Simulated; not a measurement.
# SiP₂ (singlet): from Hartree-Fock to the top rungs at a displaced geometry (v1), cc-pVDZ, part 2 of 2

Gaussian basis; cc-pVDZ, core rule «outside noble gas», up to 15 orbitals frozen. The steps go on from the part before.

### Step 8. CCSDT(Q) on UHF

The input, in.yaml:

```yaml
crystal:
  periodic: [false, false, false]
  atoms:
    - {symbol: P, position_ang: [-0.015433, -0.009008, 2.058940]}
    - {symbol: Si, position_ang: [-0.016266, -0.025151, 0.010487]}
    - {symbol: P, position_ang: [0.031698, 0.034159, -2.069427]}
basis:
  gaussian: {orbitals: cc-pVDZ}
magnetization: {spin_polarized: true, initial_magnetization: 0}
correlation: {method: ccsdt_q, electrons: outside_noble_gas}
```

Launch:

```sh
$ dft run in.yaml --threads 1 --pin off --events-out ev --progress --plain --max-ram 2393MiB
```

Standard output, shortened:

```text
Functional definition: HF
  name "HF"
  cite "Fock, Z. Phys. 61, 126 (1930) doi:10.1007/BF01340294"
  parent pbe
[...]
996 factors; integrals over basis functions are off by at most 1.5e-7 eV
[...]
mean field -26404.01426757 eV, -970.3296270496 hartree, gradient 1.8e-10 eV, S^2 1.357298; 34 other end points of the search recorded, 0 dependent functions left out
determinant -26404.01426757 eV, -970.3296270496 hartree, with singles and doubles -26412.49355932 eV, -970.6412352740 hartree
determinant -26404.01405792 eV, -970.3296193450 hartree, with singles and doubles -26412.49373795 eV, -970.6412418384 hartree
determinant -26404.00675610 eV, -970.3293510079 hartree, with singles and doubles -26412.51305480 eV, -970.6419517196 hartree
determinant -26403.57449234 eV, -970.3134656078 hartree, with singles and doubles -26411.90806917 eV, -970.6197189078 hartree
[...]
determinant -26404.01405792 eV, -970.3296193450 hartree, with singles and doubles -26412.51434146 eV, -970.6419990034 hartree
determinant -26404.00675610 eV, -970.3293510079 hartree, with singles and doubles -26412.52361133 eV, -970.6423396649 hartree
[...]
15 core orbitals not correlated: weight in the atoms' cores, before any rotation towards them, 1.000 or more for the frozen orbitals, at most 0.000 for the correlated occupied ones
reference -26404.00675593 eV, -970.3293510017 hartree; 7, 7 occupied and 32, 32 virtual orbitals, 996 factors
second order -7.05659178 eV of doubles, -0.00000000 eV of singles
cycle   1  -7.69479451 eV  change   -6.4e-1 eV  update   1.6e-1
[...]
cycle  33  -9.32289999 eV  change   -2.3e-7 eV  update   3.1e-7
perturbative correction -0.16152588 eV, -0.0059359667 hartree
WARN: the results are in doubt because among natural orbitals full CI differs from the method by +0.740 eV
Total energy: -26413.49118180 eV, -970.6778972239 hartree
In doubt: among natural orbitals full CI differs from the method by +0.740 eV
```

Wall time 4 min (1 thread of Arm Neoverse V1, shared host); peak memory 0.54 GiB.

From the report: ⟨S²⟩ of the determinant 1.485 (pure singlet: 0.00); correlation -9.4844 eV; T1 0.069; largest double amplitude 0.49. The determinant is far from a pure spin state, so its energy mixes those of several spin states (harmless only where they are near-degenerate, as at dissociation). Mind the lines of doubt at the end of the log.

### Step 9. CASSCF and MRCISD+Q, 10 electrons in 10 orbitals

in.yaml, as its differences from that of step 8:

```diff
@@ -8,3 +8,2 @@
   gaussian: {orbitals: cc-pVDZ}
-magnetization: {spin_polarized: true, initial_magnetization: 0}
-correlation: {method: ccsdt_q, electrons: outside_noble_gas}
+correlation: {method: fic_mrcisd_q, electrons: outside_noble_gas, active_space: {window: {electrons: 10, orbitals: 10}, shells: [{species: P, l: p, shell: 3}, {species: Si, l: s, shell: 3}, {species: Si, l: p, shell: 3}]}}
```

Launched as before.

Standard output, shortened:

```text
Functional definition: HF
  name "HF"
  cite "Fock, Z. Phys. 61, 126 (1930) doi:10.1007/BF01340294"
  parent pbe
[...]
996 factors; integrals over basis functions are off by at most 1.5e-7 eV
[...]
mean field -26402.64096394 eV, -970.2791590719 hartree, gradient 4.5e-6 eV, S^2 0.000000; 6 other end points of the search recorded, 0 dependent functions left out; unrestricted orbitals would lower it
reference -26402.64096394 eV, -970.2791590719 hartree; 22, 22 occupied and 32, 32 virtual orbitals, 996 factors
state -26406.21130873 eV, -970.4103668230 hartree
contracted CI cycle   1: correlation 0.00000000 eV, 0.0000000000 hartree, residual 1.71e1 eV
contracted CI cycle   2: correlation -5.65649954 eV, -0.2078725240 hartree, residual 3.34e0 eV
contracted CI cycle   3: correlation -5.87712593 eV, -0.2159803944 hartree, residual 7.32e-1 eV
[...]
contracted CI cycle   8: correlation -5.88846384 eV, -0.2163970546 hartree, residual 8.60e-4 eV
contracted CI cycle   1: correlation 0.00000000 eV, 0.0000000000 hartree, residual 1.71e1 eV
contracted CI cycle   2: correlation -5.65650240 eV, -0.2078726291 hartree, residual 3.34e0 eV
contracted CI cycle   3: correlation -5.87712874 eV, -0.2159804975 hartree, residual 7.32e-1 eV
contracted CI cycle   4: correlation -5.88769837 eV, -0.2163689241 hartree, residual 1.96e-1 eV
contracted CI cycle   5: correlation -5.88841242 eV, -0.2163951650 hartree, residual 5.46e-2 eV
contracted CI cycle   6: correlation -5.88846300 eV, -0.2163970238 hartree, residual 1.43e-2 eV
contracted CI cycle   7: correlation -5.88846640 eV, -0.2163971490 hartree, residual 3.42e-3 eV
contracted CI cycle   8: correlation -5.88846661 eV, -0.2163971565 hartree, residual 8.60e-4 eV
state -26406.21130873 eV, -970.4103668230 hartree; corrected -26412.84677392 eV, -970.6542156710 hartree
Total energy: -26412.84677392 eV, -970.6542156710 hartree
Checks for a lower state left out: starts, orbital_swaps
```

It took 26 s on 1 thread of Arm Neoverse V1, shared host; peak memory 0.57 GiB.

From the report: 31,752 determinants; active occupations 1.97, 1.95, 1.86, 1.86, 1.07, 1.07, 0.07, 0.07, 0.06, 0.01.

### Step 10. CASSCF and NEVPT2, 10 electrons in 10 orbitals

The input, in.yaml:

```yaml
crystal:
  periodic: [false, false, false]
  atoms:
    - {symbol: P, position_ang: [-0.015433, -0.009008, 2.058940]}
    - {symbol: Si, position_ang: [-0.016266, -0.025151, 0.010487]}
    - {symbol: P, position_ang: [0.031698, 0.034159, -2.069427]}
basis:
  gaussian: {orbitals: cc-pVDZ}
correlation: {method: sc_nevpt2, electrons: outside_noble_gas, active_space: {window: {electrons: 10, orbitals: 10}, shells: [{species: P, l: p, shell: 3}, {species: Si, l: s, shell: 3}, {species: Si, l: p, shell: 3}]}}
```

Launched as before.

Standard output, shortened:

```text
Functional definition: HF
  name "HF"
  cite "Fock, Z. Phys. 61, 126 (1930) doi:10.1007/BF01340294"
  parent pbe
[...]
996 factors; integrals over basis functions are off by at most 1.5e-7 eV
[...]
mean field -26402.64096394 eV, -970.2791590719 hartree, gradient 4.5e-6 eV, S^2 0.000000; 6 other end points of the search recorded, 0 dependent functions left out; unrestricted orbitals would lower it
reference -26402.64096394 eV, -970.2791590719 hartree; 22, 22 occupied and 32, 32 virtual orbitals, 996 factors
state -26406.21130873 eV, -970.4103668230 hartree
state -26406.21130873 eV, -970.4103668230 hartree; corrected -26411.61982728 eV, -970.6091262136 hartree
Total energy: -26411.61982728 eV, -970.6091262136 hartree
Checks for a lower state left out: starts, orbital_swaps
```

Wall time 20 s (1 thread of Arm Neoverse V1, shared host).

From the report: 31,752 determinants; active occupations 1.97, 1.95, 1.86, 1.86, 1.07, 1.07, 0.07, 0.07, 0.06, 0.01.

### Step 11. How many determinants matter

Natural occupations of the CASSCF valence state about the gap (report; correlated orbitals 2 to 10): 1.950, 1.859, 1.859, 1.070, 1.068, 0.074, 0.074, 0.063, 0.015. The count of effectively unpaired electrons, Σ n²(2 − n)², is 2.19; a single determinant of this spin has 0.

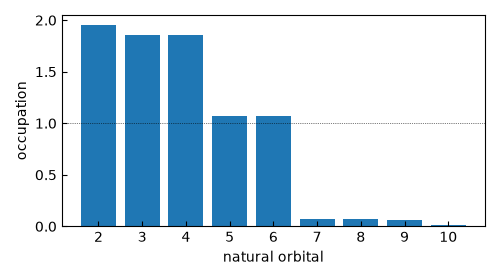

Natural occupations of the CASSCF valence state.

### Step 12. The ladder

No level here is safe as a reference; RCCSDT(Q) serves as a yardstick only. Rows without a time come out of other runs: HF, MP2 and CCSD of CCSD(T), CCSDT of CCSDT(Q), CASSCF and MRCISD of the multireference runs.

Differences are taken before rounding.

```
          method  energy from the lowest RHF (kcal/mol)  from RCCSDT(Q) (kcal/mol)     time
             RHF                                   0.00                    +236.56         
             UHF                                 -31.67                    +204.89     21 s
            RMP2                                -192.11                     +44.45         
            UMP2                                -194.22                     +42.34         
            CISD                                -181.80                     +54.76    3.6 s
           RCCSD                                -213.43                     +23.13         
           UCCSD                                -227.90                      +8.66         
        RCCSD(T)                                -229.82                      +6.75    6.5 s
        UCCSD(T)                                -241.79                      -5.23  1.8 min
         BCCD(T)                                -229.85                      +6.72    6.5 s
          RCCSDT                                -232.00                      +4.56         
          UCCSDT                                -246.49                      -9.93         
       RCCSDT(Q)                                -236.56                          0     28 s
       UCCSDT(Q)                                -250.21                     -13.65    4 min
  CASSCF valence                                 -82.34                    +154.23         
  NEVPT2 valence                                -207.06                     +29.50     20 s
  MRCISD valence                                -218.13                     +18.44         
MRCISD+Q valence                                -235.35                      +1.21     26 s
```

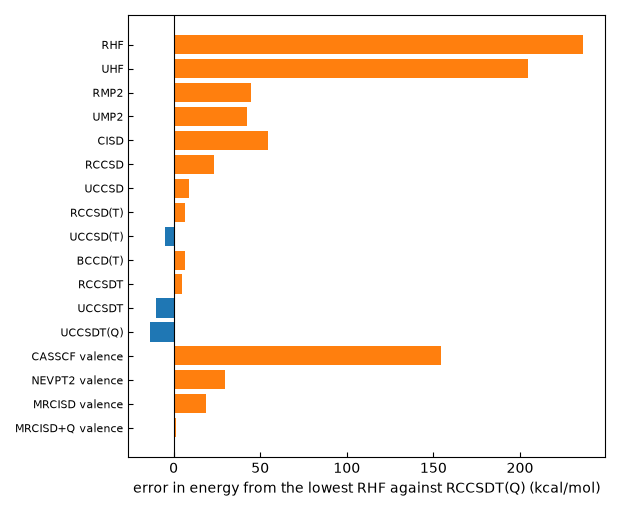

Deviations from RCCSDT(Q), method by method.

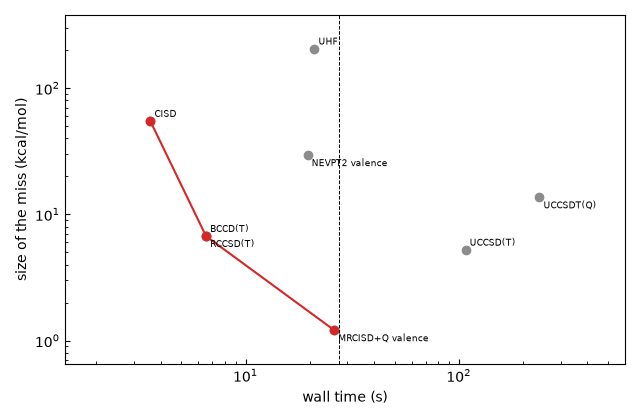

Miss against cost. Red marks the levels that no quicker level drawn beats (of those quicker than the yardstick), and the dashed line is the time of RCCSDT(Q). Times are from a shared host.

The program flags UCCSD(T), BCCD(T), UCCSDT(Q) as in doubt (see the logs), so those rows may rest on another solution; read them beside their warnings.

### Step 13. Summary of results

What follows sums up all 2 parts.

| quantity | value |
| --- | --- |
| RCCSDT(Q) from the RHF energy | -10.2583 eV |
| RMP2 from RCCSDT(Q) | +44.45 kcal/mol |
| UMP2 from RCCSDT(Q) | +42.34 kcal/mol |
| RCCSD from RCCSDT(Q) | +23.13 kcal/mol |
| RCCSD(T) from RCCSDT(Q) | +6.75 kcal/mol |
| UCCSD(T) from RCCSDT(Q) | -5.23 kcal/mol |
| UCCSDT(Q) from RCCSDT(Q) | -13.65 kcal/mol |
| NEVPT2 valence from RCCSDT(Q) | +29.50 kcal/mol |
| MRCISD+Q valence from RCCSDT(Q) | +1.21 kcal/mol |
| T1 diagnostic | 0.043 |
| effectively unpaired electrons | 2.19 |

**Reading.** RCCSD(T) misses by +6.75 kcal/mol, 2.9 % of the correlation energy. CCSD(T) misses by +6.75 kcal/mol on the restricted determinant and by -5.23 kcal/mol on the unrestricted one; the two need not hold the same state or core. With 2.2 effectively unpaired electrons against 0 the state is strongly multireference. Coupled cluster took another determinant than the lowest Hartree-Fock one. Warnings: restricted reference is unstable; spin contamination; coupled cluster took another determinant than the lowest; large T1 diagnostic.

The restricted and unrestricted ladders end 0.59 eV apart at CCSDT(Q), so they describe two states, and rows of one don't measure the error of the other.
